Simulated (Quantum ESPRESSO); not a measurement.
# Infrared lines of KMgH₃

KMgH₃ in the cubic space group Pm3̄m, a = 3.906 Å. The modes were computed with LDA in Quantum ESPRESSO (a plane-wave cutoff of 612 eV and 6 × 6 × 6 k-points), at the computed lattice constants. Each line is drawn with a width of 6 cm⁻¹, chosen for the plot; the lines are those of transverse modes, and the longitudinal ones of polar modes lie higher.

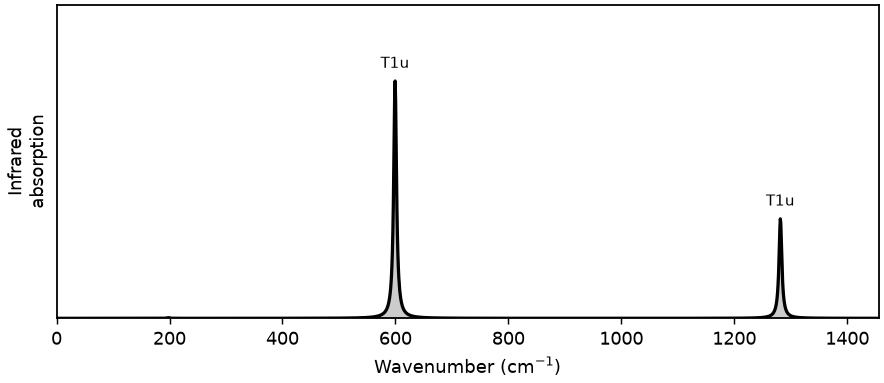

Of the 15 modes at the zone centre three are acoustic. The other 12 lie at four frequencies. In the infrared spectrum the T1u mode at 599.4 cm⁻¹ stands out.

Wall times in the study that this comes from, which may hold more runs than are used here (LDA, KMgH3, 5 atoms, k-mesh 6×6×6, cutoff 45 Ry), on shared hosts:

| program | run | q-mesh | hardware | wall time |
| --- | --- | --- | --- | --- |
| Quantum ESPRESSO's pw.x | SCF | – | 4 MPI ranks of Arm Neoverse V2 | 4.7 s |
| Quantum ESPRESSO's ph.x | phonons by linear response | 2×2×2 | 4 MPI ranks of Arm Neoverse V2 | 7.9 min |
| Quantum ESPRESSO's dynmat.x | zone-centre modes, IR and Raman | – | 1 thread of Arm Neoverse V2 | 0.47 s |

Each time is that of one step. Some steps read the files of earlier runs, which need not all be listed here.

[This study's Quantum ESPRESSO runs used version 7.5.]
